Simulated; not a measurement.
**LaSb (P4/mmm): band structure in Python**

Does LaSb (P4/mmm) have a gap, and where are its band edges? Wanted for LaSb (P4/mmm): a band structure.

Program: the Python package of the program. Level of theory: DFT PBEsol, plane waves, PAW. These are calculated values, not measurements.

## 1. Starting point

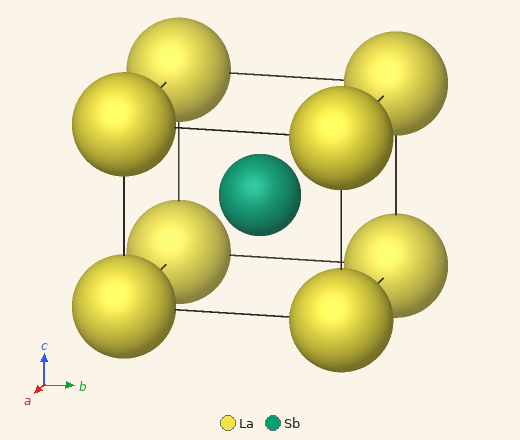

The structure that the script starts from, seen slightly off an axis (lanthanum yellow, antimony teal). Atoms on cell faces are repeated.

POSCAR_lasb, read by the script:

```text
LaSb
1.0
   4.17049600    0.00000000    0.00000000
   0.00000000    4.17049600    0.00000000
   0.00000000    0.00000000    3.50370700
La Sb
1 1
Direct
   0.00000000    0.00000000    0.00000000
   0.50000000    0.50000000    0.50000000
```

## 2. The script

The input, lasb.py:

```python
import dft as az
from ase.io import read
import matplotlib.pyplot as plt
import numpy as np

atoms = read("POSCAR_lasb", format="vasp")
lasb = az.Crystal.from_ase(atoms)

path = [
    ("G", (0.0, 0.0, 0.0)),
    ("X", (0.0, 0.5, 0.0)),
    ("M", (0.5, 0.5, 0.0)),
    ("G", (0.0, 0.0, 0.0)),
    ("Z", (0.0, 0.0, 0.5)),
]
model = (
    lasb.calculation()
    .functional("pbesol")
    .kpoints(spacing=0.29)
    .basis(450)
    .pseudopotentials("paw")
    .occupations("fermi_dirac")
    .band_structure([point for _, point in path], intervals=4)
)
def show(event):
    row = event["data"]
    if event["event"] == "scf_iter" and row.get("free_energy_ev") is not None:
        print(f"  iteration {row['iter']:3d}  F = {row['free_energy_ev']:.6f} eV  residual {row['dr2_ev']:.2e}")


outcome = model.session().plan().execute(on_event=show)
r = outcome.report

print("%-22s %14.5f eV" % ("F = E - TS", r["free_energy_ev"]))
print("%-22s %14.5f eV" % ("E", r["internal_energy_ev"]))
print("%-22s %14.5f eV" % ("Harris-Foulkes", r["harris_foulkes_ev"]))
print("%-22s %14.5f eV" % ("Fermi level", r["fermi_energy_ev"]))

bands = outcome.band_structure()
fermi = bands.fermi_energy_ev
reciprocal = 2 * np.pi * np.linalg.inv(outcome.lattice.cell_ang).T
steps = np.linalg.norm(np.diff(bands.kpoints_frac @ reciprocal, axis=0), axis=1)
distance = np.concatenate([[0], np.cumsum(steps)])
fig, ax = plt.subplots(figsize=(5, 4))
for channel, colour in zip(bands.channels, ("C0", "C3")):
    ax.plot(distance, channel.eigenvalues_ev - fermi, colour, lw=1)
ax.set_xticks(distance[::4], [label for label, _ in path])
ax.set(ylim=(-4, 4), ylabel="E - E_F (eV)", xlim=(0, distance[-1]))
ax.grid(axis="x")
fig.savefig("bands.png", dpi=100)
first = bands.channels[0].eigenvalues_ev - fermi
near = np.argsort(np.abs(first.mean(axis=0)))[:4]
for band in sorted(near):
    print(f"band {band + 1}: {first[:, band].min():.3f} to {first[:, band].max():.3f} eV")
```

## 3. The input behind the calls

The engine receives this input:

```yaml
crystal:
  lattice:
    - [4.170496, 0.0, 0.0]
    - [0.0, 4.170496, 0.0]
    - [0.0, 0.0, 3.503707]
  atoms:
    - { symbol: La, position: [0.0, 0.0, 0.0] }
    - { symbol: Sb, position: [0.5, 0.5, 0.5] }
basis:
  ecutwfc: 450.0
kpoints:
  mp_grid:
    kspacing: 0.29
  band_path:
    path:
      - [0.0, 0.0, 0.0]
      - [0.0, 0.5, 0.0]
      - [0.5, 0.5, 0.0]
      - [0.0, 0.0, 0.0]
      - [0.0, 0.0, 0.5]
    npoints: 4
hamiltonian:
  xc: pbesol
  pseudopotentials:
    kind: paw
scf:
  occupations:
    method: fermi_dirac
```

## 4. Running it

Run with:

```sh
$ python lasb.py
```

Output:

```text
  iteration   7  F = -12571.488631 eV  residual 3.89e-09
F = E - TS               -12571.48863 eV
E                        -12571.44514 eV
Harris-Foulkes           -12571.48863 eV
Fermi level                  11.78910 eV
band 13: -1.377 to -0.298 eV
band 14: -0.629 to 1.297 eV
band 15: 0.659 to 1.518 eV
band 16: 1.388 to 1.617 eV
```

Run time: 6.1 s. Hardware: 1 thread, shared host.

## 5. What the engine kept of the run

The report of the run holds:

| item | value |
| --- | --- |
| SCF cycles in all | 7 |
| k-points solved | 40 |
| plane waves | 1325 |
| bands | 17 |
| valence electrons | 26 |
| free energy (eV) | -12571.48863 |
| Fermi level (eV) | 11.789 |
| lowest empty less highest filled level on the mesh, by band count (eV) | -0.871 |

## 6. Band structure

The run's results hold a band table, bands.tsv.

From bands.tsv, the levels nearest the Fermi level at the path's corners, in eV from the Fermi level:

```tsv
point	band 10	band 11	band 12	band 13	band 14	band 15	band 16	band 17
Γ	-10.18	-1.03	-0.90	-0.56	-0.56	1.25	1.58	1.58
X	-8.98	-4.39	-1.87	-0.43	0.85	1.27	1.54	1.56
M	-9.43	-2.35	-2.35	-0.73	1.30	1.52	1.52	1.81
Γ	-10.18	-1.03	-0.90	-0.56	-0.56	1.25	1.58	1.58
Z	-8.19	-4.58	-1.38	-1.38	0.32	1.23	1.62	1.69
```

## 7. Outcome

| quantity | value |
| --- | --- |
| free energy | -12571.4886 eV (-6285.7443 eV/atom) |
| bands on the path | cross the Fermi level |

**Reading.** Bands cross the Fermi level along the path, so it is a metal at this level. Reading the output:
- Total energies depend on the potentials; only differences at equal settings carry meaning. A total without «per atom» is that of the cell as typed.
- The computed bands are complete only to about 1.4 eV above the Fermi level.
- The mesh is modest for a metal, so energies are good to some meV an atom at best, and derived values to several per cent.
- The zero of the levels is a convention of the potentials, so an absolute Fermi energy is no work function.
- A Fermi-Dirac width this large means warm electrons, whose thermal share enters the free energy.
- The structure comes from a database of computed cells and needn't be a stable or known phase.
- Gaps and levels are Kohn-Sham values on a finite set of k-points, without spin-orbit coupling.
